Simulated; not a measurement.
# Be₂C: zone-centre modes as displacements

Be₂C in the cubic space group Fm3̄m. Drawn are two of the zone-centre modes. The arrows give direction and relative size of each atom's displacement. Modes computed with LDA in Quantum ESPRESSO and phonopy by finite displacements in a 3 × 3 × 3 supercell (a plane-wave cutoff of 612 eV and 9 × 9 × 9 k-points for the unit cell), at the computed lattice constants.

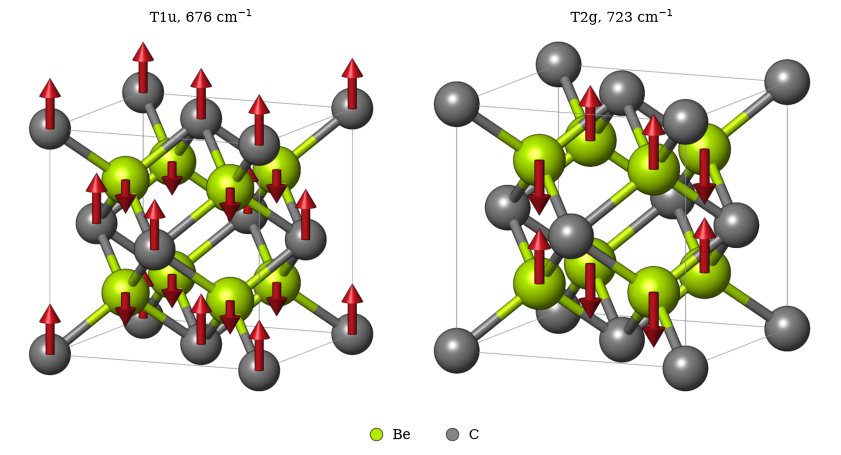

- The T1u mode at 676 cm⁻¹ is threefold, so the motion can also point elsewhere; in it C has 60 % of the kinetic energy.
- The T2g mode at 723 cm⁻¹ is threefold, so the motion can also point elsewhere; in it the C atom stays at rest and the Be atoms move.

Wall times in the study that this comes from, which may hold more runs than are used here (LDA, Be2C, cutoff 45 Ry), on shared hosts:

| program | run | atoms | k-mesh | supercell | hardware | runs | wall time |
| --- | --- | --- | --- | --- | --- | --- | --- |
| Quantum ESPRESSO's pw.x | SCF | 3 | 8×8×8 | – | 8 MPI ranks of Arm Neoverse V2 | 1 | 1.2 s |
| Quantum ESPRESSO's pw.x | cell relaxation | 3 | 12×12×12 | – | 8 MPI ranks of Arm Neoverse V2 | 1 | 5 s |
| Quantum ESPRESSO's pw.x | SCF | 3 | 12×12×12 | – | 8 MPI ranks of Arm Neoverse V2 | 1 | 1.8 s |
| Quantum ESPRESSO's ph.x | phonons by linear response | 3 | 12×12×12 | – | 8 MPI ranks of Arm Neoverse V2 | 1 | 22 s |
| Quantum ESPRESSO's pw.x | SCF | 81 in the unit cell | 3×3×3 | 3×3×3 | 4 MPI ranks of Arm Neoverse V2 | 2 | 11 to 15 min each |

Each time is that of one step. Some steps read the files of earlier runs, which need not all be listed here.

[This study's Quantum ESPRESSO runs used version 7.5.]
